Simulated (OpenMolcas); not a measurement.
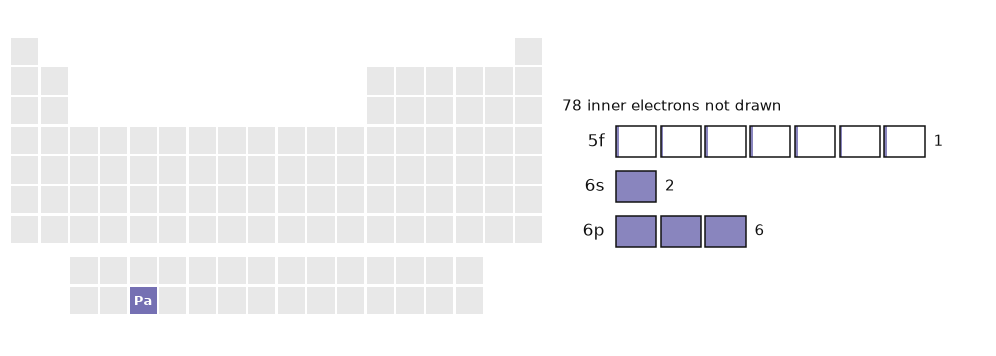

**Figure 1.** Left, the place of protactinium in the periodic table; right, the outer shells of the leading configuration of the lowest level: a box for each of the 2l + 1 orbitals, shaded by the share of the shell that is filled, with the electron count at the right.

## Multiconfigurational calculation, with input and output: Pa⁴⁺

Pa⁴⁺, among 8 point charges of −2 e at 2.62 Å, cube (Oh), whose field is part of the energies. Computed at this level: state-averaged SS-CASPT2, IPEA shift 0.25, imaginary shift 0.1 hartree, closed shells 6s 6p correlated, active space 1 electron in the shell 5f, basis ANO-RCC-VDZP, DKH2 scalar Hamiltonian, spin-orbit coupling by RASSI with atomic mean-field integrals (OpenMolcas).

## Input file
```
&GATEWAY
Coord
1

Pa 0.0 0.0 0.0
Basis=ANO-RCC-VDZP
Group=XYZ
NoMove
AngMom=0.0 0.0 0.0
AMFI
XField
4 Angstrom 0
1.512658 1.512658 1.512658 -2.000000
1.512658 1.512658 -1.512658 -2.000000
1.512658 -1.512658 1.512658 -2.000000
1.512658 -1.512658 -1.512658 -2.000000
&SEWARD
&RASSCF
FileOrb=start.orb
Symmetry=2
Spin=2
nActEl=1 0 0
Inactive=21 22
Ras2=0 7
CIRoot=7 7 1
SDav=7
CIMx=300
Iter=120 100
PrWF=0.3
OrbListing=Nothing
MaxOrb=0
>>> COPY $Project.JobIph JOB001
&RASSI
NrOfJobIphs=1 7
1 2 3 4 5 6 7
IphNames
JOB001
EJob
SpinOrbit
DIPRint=1.0
SOCoupling=1000.0
Subsets=2
Property=9
'ANGMOM' 1 'ANGMOM' 2 'ANGMOM' 3 'MLTPL  1' 1 'MLTPL  1' 2 'MLTPL  1' 3
'AMFI' 1 'AMFI' 2 'AMFI' 3
SOProperty=3
'ANGMOM' 1 'ANGMOM' 2 'ANGMOM' 3
>>> COPY JOB001 $Project.JobIph
&CASPT2
Multistate=7 1 2 3 4 5 6 7
NoMult
Frozen=20 19
IPEA=0.25
Imaginary=0.1
MaxIter=60
WThr=0.0 0.3 0.05
PrWF=0.5
NoMix
```

The file start.orb holds starting orbitals from an earlier step. A driver script formed the levels outside the program, from RASSI's spin-orbit matrix and the CASPT2 energies (for multi-state variants, the effective Hamiltonian), averaged over the components of each term or state. The log and the time are those of the CASPT2 step.

Hardware: 1 thread of Arm Neoverse V1, 24 GiB of memory available, shared host.

Run as:
```bash
OMP_NUM_THREADS=1 MOLCAS_MEM=2252 MOLCAS_PROJECT=a pymolcas a.inp > a.log  # once for each step of the input, in one work folder
```

## Log (extracts)
```
--- CASPT2 ---
Orbital specifications:
      -----------------------

      Symmetry species                           1   2
                                                ag  au
      Frozen orbitals                           20  19
      Inactive orbitals                          1   3
      Active orbitals                            0   7
      Secondary orbitals                        21  13
      Deleted orbitals                           0   0
      Number of basis functions                 42  42
Type of calculation                        SS-CASPT2
      Fock operator                              state-specific
      IPEA shift                                 0.25
      Real shift                                 0.00
      Imaginary shift                            0.10
      The input orbitals will be transformed to quasi-canonical
Reference energy:      -27188.3575296603
      E2 (Non-variational):      -0.1538931320
      Shift correction:          -0.0001641924
      E2 (Variational):          -0.1540573244
      Total energy:          -27188.5115869847
      Residual norm:              0.0000001209
      Reference weight:           0.95420
      Contributions to the CASPT2 correlation energy
      Active & Virtual Only:          0.0000000000
      One Inactive Excited:          -0.0336478236
      Two Inactive Excited:          -0.1202453085
Reference energy:      -27188.3575296603
      E2 (Non-variational):      -0.1539527705
      Shift correction:          -0.0001642958
      E2 (Variational):          -0.1541170663
      Total energy:          -27188.5116467266
      Residual norm:              0.0000001213
      Reference weight:           0.95417
      Contributions to the CASPT2 correlation energy
      Active & Virtual Only:          0.0000000000
      One Inactive Excited:          -0.0336981958
      Two Inactive Excited:          -0.1202545748
::    CASPT2 Root  1     Total energy: -27188.51158698
::    CASPT2 Root  2     Total energy: -27188.51164673
::    CASPT2 Root  3     Total energy: -27188.51165122
::    CASPT2 Root  4     Total energy: -27188.50850649
::    CASPT2 Root  5     Total energy: -27188.50854083
::    CASPT2 Root  6     Total energy: -27188.50851059
::    CASPT2 Root  7     Total energy: -27188.49814858
```

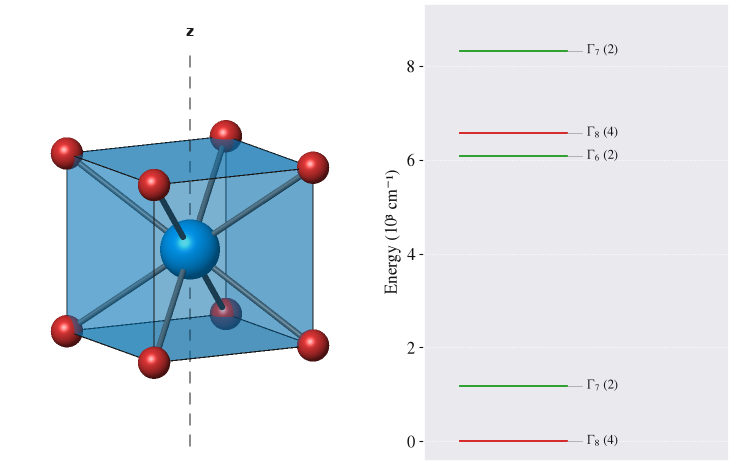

**Figure 2.** Pa⁴⁺ (5f) among 8 point charges of −2 e at 2.62 Å, arranged as: cube (Oh), with its levels. Labels give the representation in O, Td, D4 or D3 as the site allows (double group for half-integer spin) where it could be assigned and, in brackets, the degeneracy; spin-free states, where drawn, share the zero of the spin-orbit levels. The ground level is Γ₈, 4-fold degenerate, 100 % from states of spin multiplicity 2, effective J = 2.50, with |mJ| = 1/2 the largest share (50 %). The next level lies at 1,180 cm⁻¹ (Γ₇). The lowest J multiplet spreads over 1,180 cm⁻¹.

## Summary

| quantity | value |
| --- | --- |
| outcome | converged |
| energy of the lowest spin-free term | −27188.51163 hartree |
| energy of the lowest spin-orbit level | −27188.52707 hartree |
| CASPT2 correlation energy | −0.1541 hartree |
| largest spread among components of a term | 14.1 cm⁻¹ |
| lowest reference weight | 0.954 |
| wall time | 1.9 s |

## Remarks

Caveats: point charges have no covalency.
